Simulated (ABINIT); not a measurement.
# A GW chain in ABINIT: KI (Cmcm), part 2 of 2

Wanted: ground state, empty states, screening and self-energy for KI (Cmcm).

ABINIT 10.8.3; LDA and many-body steps on it, plane waves. Known limits of the many-body steps: not at the basis limit; no spin-orbit coupling; coarse k mesh.

So far. Step 2 (Ground state): The gap is direct, at Γ. Step 3 (Empty states on the mesh, 3×3×1 mesh, 150 bands): On this mesh the gap is 3.387 eV.

## Step 4: Screening, 3×3×1 mesh, 138 bands, screening to 106.1 eV

The RPA dielectric matrix is built and inverted for each q.

This step: RPA screening on LDA, plane waves, norm-conserving pseudopotentials.

run.abi reads:

```
acell 3*1.0 Angstrom
rprim 
  2.512660000000 -4.255227000000 0.000000000000
  2.512660000000 4.255227000000 0.000000000000
  0.000000000000 0.000000000000 8.676589000000
ntypat 2
znucl 19 53
natom 4
typat 1 1 2 2
xred 
  0.500000000000 0.500000000000 0.500000000000
  0.500000000000 0.500000000000 0.000000000000
  0.840230000000 0.159770000000 0.250000000000
  0.159770000000 0.840230000000 0.750000000000
pp_dirpath "pseudos"
pseudos "K.upf, I.upf"
ecut 32
ngkpt 3 3 1
nshiftk 1
shiftk 0 0 0
kptopt 1
chksymbreak 0
istwfk *1
occopt 1
irdwfk 1
optdriver 3
nband 138
ecuteps 3.9
inclvkb 2
awtr 1
symchi 1
indata_prefix "in"
outdata_prefix "out"
tmpdata_prefix "tmp"
```

Started as:

```sh
> OMP_NUM_THREADS=1 mpirun -n 8 abinit run.abi > log
```

Numbers of over 12 decimals in the logs are rounded to 6 here.

Output:

```text
.Version 10.8.3 of ABINIT. v10.8.2 released Aug 2026.

 Symmetries : space group Cm c m (# 63); Bravais oC (1-face-center ortho.)
[... echo of the input left out ...]
== DATASET  1 ==================================================================
-   mpi_nproc: 8, omp_nthreads: 1 (-1 if OMP is not activated)

--- !DatasetInfo
iteration_state: {dtset: 1, }
dimensions: {natom: 4, nkpt: 4, mband: 138, nsppol: 1, nspinor: 1, nspden: 1, mpw: 10852, }
cutoff_energies: {ecut:  32.0, pawecutdg:  -1.0, }
electrons: {nelect:   3.20000000E+01, charge:   0.00000000E+00, occopt:   1.00000000E+00, tsmear:   1.00000000E-02, }

 SCREENING: Calculation of the susceptibility and dielectric matrices

 Based on a program developped by R.W. Godby, V. Olevano, G. Onida, and L. Reining.
 Incorporated in ABINIT by V. Olevano, G.-M. Rignanese, and M. Torrent.
.Using double precision arithmetic ; gwpc =  8

[... cell and pseudopotentials left out ...]
--------------------------------------------------------------------------------

 ==== K-mesh for the wavefunctions ====
 Number of points in the irreducible wedge :     4
[... list of points left out ...]
 Together with  8 symmetry operations and time-reversal symmetry
 yields     9 points in the full Brillouin Zone.

 ==== Q-mesh for the screening function ====
 Number of points in the irreducible wedge :     4
[... list of points left out ...]
 Together with  8 symmetry operations and time-reversal symmetry
 yields     9 points in the full Brillouin Zone.

 setmesh: FFT mesh size selected  =    30x   30x   60
          total number of points  =        54000

 vcoul_init : cutoff-mode = AUXILIARY_FUNCTION
 q-points for optical limit:   1
     1)      0.000010    0.000020    0.000030

- screening: taking advantage of time-reversal symmetry
- Maximum band index for partially occupied states nbvw = 16
- Remaining bands to be divided among processors   nbcw = 122
- Number of bands treated by each node ~15

 Number of electrons calculated from density =   32.0000; Expected =   32.0000
 average of density, n =  0.025557
 r_s =    2.1060
 omega_plasma =   15.4211 [eV]

 calculating chi0 at frequencies [eV] :
  1    0.000000E+00    0.000000E+00
  2    0.000000E+00    1.542107E+01

--------------------------------------------------------------------------------
  q-point number  1        q = ( 0.000000, 0.000000, 0.000000) [r.l.u.]
--------------------------------------------------------------------------------
[... chi0 elements left out ...]
 For q-point:  0.000010 0.000020 0.000030
  dielectric constant =   2.9172
  dielectric constant without local fields =   3.5519

  Average fulfillment of the sum rule on Im[epsilon] for q-point    1 :     74.30  [%]
[... wings left out ...]
  q-point number  2        q = ( 0.333333, 0.000000, 0.000000) [r.l.u.]
--------------------------------------------------------------------------------
[... chi0 elements left out ...]
  Average fulfillment of the sum rule on Im[epsilon] for q-point    2 :     78.36  [%]

 [... 2 further q-points ...]
```

Run time: 30 s. Hardware: 8 MPI ranks of Arm Neoverse N1, shared host; peak memory 1.9 GiB; 4 min of CPU time.

This step gave:

```yaml
eps_infinity_with_local_fields_on_this_mesh_along_the_program_s_q_direction: 2.917
the_same_without_local_fields: 3.552
plasma_frequency: 15.42 eV
plane_waves_in_the_screening_matrix: 461
```

Local fields lower ε∞ by 18 %. On a Γ-centred mesh this coarse the value itself is usually too large, while a short band sum pulls it down.

## Step 5: Self-energy, 3×3×1 mesh, 138 bands, screening to 106.1 eV

The self-energy is evaluated for the states that the input lists, and the levels follow from it, in one-shot runs by the linearised quasiparticle equation.

This step: G0W0 on LDA, plane waves, norm-conserving pseudopotentials.

run.abi, as its differences from that of step 4:

```diff
@@ -25,8 +25,15 @@
 irdwfk 1
-optdriver 3
+optdriver 4
 nband 138
+gwcalctyp 0
+ecutsigx 32
+symsigma 1
+nkptgw 1
+kptgw 
+  0.0000000000 0.0000000000 0.0000000000
+bdgw 
+  15 18
 ecuteps 3.9
-inclvkb 2
-awtr 1
-symchi 1
+irdscr 1
+ppmodel 1
 indata_prefix "in"
```

Output:

```text
.Version 10.8.3 of ABINIT. v10.8.2 released Aug 2026.

 Symmetries : space group Cm c m (# 63); Bravais oC (1-face-center ortho.)
[... echo of the input left out ...]
== DATASET  1 ==================================================================
-   mpi_nproc: 8, omp_nthreads: 1 (-1 if OMP is not activated)

--- !DatasetInfo
iteration_state: {dtset: 1, }
dimensions: {natom: 4, nkpt: 4, mband: 138, nsppol: 1, nspinor: 1, nspden: 1, mpw: 10852, }
cutoff_energies: {ecut:  32.0, pawecutdg:  -1.0, }
electrons: {nelect:   3.20000000E+01, charge:   0.00000000E+00, occopt:   1.00000000E+00, tsmear:   1.00000000E-02, }

 SIGMA: Calculation of the GW corrections

 Based on a program developped by R.W. Godby, V. Olevano, G. Onida, and L. Reining.
 Incorporated in ABINIT by V. Olevano, G.-M. Rignanese, and M. Torrent.
.Using double precision arithmetic ; gwpc =  8

[... cell and pseudopotentials left out ...]
--------------------------------------------------------------------------------

 ==== K-mesh for the wavefunctions ====
 Number of points in the irreducible wedge :     4
[... list of points left out ...]
 Together with  8 symmetry operations and time-reversal symmetry
 yields     9 points in the full Brillouin Zone.

 ==== Q-mesh for screening function ====
 Number of points in the irreducible wedge :     4
[... list of points left out ...]
 Together with  8 symmetry operations and time-reversal symmetry
 yields     9 points in the full Brillouin Zone.

 vcoul_init : cutoff-mode = AUXILIARY_FUNCTION
 q-points for optical limit:   1
     1)      0.000010    0.000020    0.000030
 setmesh: FFT mesh size selected  =    45x   45x   90
          total number of points  =       182250

 Number of electrons calculated from density =   32.0000; Expected =   32.0000
 average of density, n =  0.025557
 r_s =    2.1060
 omega_plasma =   15.4211 [eV]

 === KS Band Gaps ===
  >>>> For spin  1
   Minimum direct gap =   3.3866 [eV], located at k-point      :   0.0000  0.0000  0.0000
   Fundamental gap    =   3.3866 [eV], Top of valence bands at :   0.0000  0.0000  0.0000
                                       Bottom of conduction at :   0.0000  0.0000  0.0000
 SIGMA fundamental parameters:
 PLASMON POLE MODEL  1
 number of plane-waves for SigmaX                10785
 number of plane-waves for SigmaC and W            461
 number of plane-waves for wavefunctions         10785
 number of bands                                   138
 number of independent spin polarizations            1
 number of spinorial components                      1
 number of k-points in IBZ                           4
 number of q-points in IBZ                           4
 number of symmetry operations                       8
 number of k-points in BZ                            9
 number of q-points in BZ                            9
 number of frequencies for dSigma/dE                 9
 frequency step for dSigma/dE [eV]                0.25
 number of omega for Sigma on real axis              0
 max omega for Sigma on real axis  [eV]           0.00
 zcut for avoiding poles [eV]                     0.10

 EPSILON^-1 parameters (SCR file):
 dimension of the eps^-1 matrix on file            461
 dimension of the eps^-1 matrix used               461
 number of plane-waves for wavefunctions         10785
 number of bands                                   138
 number of q-points in IBZ                           4
 number of frequencies                               2
 number of real frequencies                          1
 number of imag frequencies                          1

 matrix elements of self-energy operator (all in [eV])

 Perturbative Calculation

--- !SelfEnergy_ee
iteration_state: {dtset: 1, }
kpoint     : [   0.000,    0.000,    0.000, ]
spin       : 1
KS_gap     :    3.387
QP_gap     :    5.557
Delta_QP_KS:    2.170
data: !SigmaeeData |
     Band     E0 <VxcDFT>   SigX SigC(E0)      Z dSigC/dE  Sig(E)    E-E0       E
       15  -0.300 -11.028 -14.079   1.640   0.805  -0.242 -12.164  -1.136  -1.436
       16  -0.235 -11.039 -14.083   1.641   0.805  -0.242 -12.169  -1.130  -1.365
       17   3.152  -6.784  -2.828  -2.724   0.844  -0.184  -5.743   1.040   4.192
       18   4.942  -6.642  -2.781  -2.720   0.841  -0.189  -5.683   0.959   5.901

== END DATASET(S) ==============================================================
================================================================================

 -outvars: echo values of variables after computation  --------
           etotal      0.0000000000E+00
            nband         138
             nkpt           4
          spgroup          63
 [... the other variables as echoed above ...]

 Calculation completed.
```

The job ended after 10 s (8 MPI ranks; peak memory 1.7 GiB).

Numbers from this step:

| Quantity | Value |
| --- | --- |
| G0W0 gap on the points computed | 5.557 eV |
| starting gap on the mesh | 3.387 eV |
| k of the valence top | 0, 0, 0 |
| k of the conduction bottom | 0, 0, 0 |
| Z at the valence top | 0.805 |
| Z at the conduction bottom | 0.844 |
| least direct G0W0 gap on the computed points | 5.557 eV |

The gap on the mesh goes from 3.39 eV to 5.56 eV, a correction of +2.17 eV.

Limits: finite bands, cutoff and mesh; no spin-orbit coupling; coarse k mesh. v1 is the top filled band, c1 the lowest empty one. Levels before and after the correction, in eV, zero at the valence-band top of each column:

```csv
,conduction bottom,valence top
Kohn-Sham,3.39,0.00
G0W0,5.56,0.00
```

```csv
,level,energy (eV)
Kohn-Sham,Γ v2,-0.065
Kohn-Sham,Γ v1,0.000
Kohn-Sham,Γ c1,3.387
Kohn-Sham,Γ c2,5.177
G0W0,Γ v2,-0.071
G0W0,Γ v1,0.000
G0W0,Γ c1,5.557
G0W0,Γ c2,7.266
```

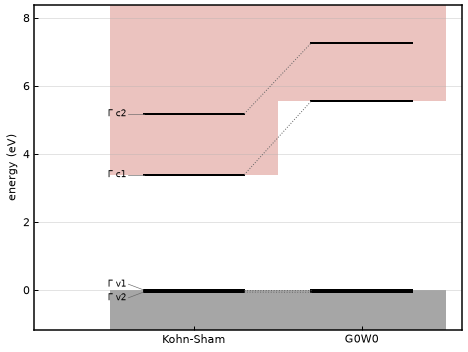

Levels before and after the correction. Shaded: valence and conduction bands.

## Step 6: Where the time went

Times are wall times on 8 MPI ranks of Arm Neoverse N1, shared host, good to a factor of about two.

```csv
step,time,share,memory (GiB)
ground state,78 s,36 %,0.97
empty states on the mesh,1.7 min,46 %,0.77
screening,30 s,14 %,1.9
self-energy,10 s,5 %,1.7
```

## Step 7: Results

```yaml
lda_gap: 3.39 eV, direct
g0w0_gap_on_the_mesh: 5.56 eV
gw_settings: 3×3×1 mesh, 138 bands, screening to 106.1 eV, Godby-Needs plasmon pole
known_limits: not at the basis limit; no spin-orbit coupling; coarse k mesh
```

What this shows: G0W0 moves the gap on the mesh from 3.39 eV to 5.56 eV (+2.17 eV), with Z of 0.81 and 0.84 at the edges. Local fields lower the RPA ε∞ on this mesh from 3.55 to 2.92; a Γ-centred mesh this coarse tends to raise both, most where the direct gap is narrow, while a short band sum lowers them. Only 1 of the mesh's irreducible points was corrected, so a valley elsewhere could overtake. Bands and cutoff are finite, so the gap is not at the basis limit. The miss can reach some tenths of an eV and take either sign; the mesh is an error of its own. In the G0W0 run levels were corrected at 1 k point alone, so a gap called «on the mesh» is the least over those, and an edge elsewhere would be missed. The 3×3×1 mesh is coarse for this cell, which bears on the long-range parts of exchange and screening. The many-body steps are scalar-relativistic: spin-orbit coupling is not in them.

[Paths, hosts, dates, memory and timing lines, banners, echoed tables and standing remarks are left out of the program output.]

[Logs are printed without paths, hosts, clocks, repeated set-up lines and the standing remarks that a program may print on its own settings, such as how far it seeks lower states.]

[Runs of the session that timed out or met a known fault of the program may be left out.]

[Hosts, paths, dates, database ids (printed as entryN), source tags and the programs' standing remarks are cut or masked in the printed files.]

[G0W0 gaps are taken among the corrected bands and points alone; a level outside them can change the order at an edge.]

[Where the unnamed code stands beside ABINIT at settings called matched, ABINIT's density can come from a denser mesh and the files from another edition; pairs whose starting gaps differed by over 0.03 eV were left out, so agreement reads better than it is.]
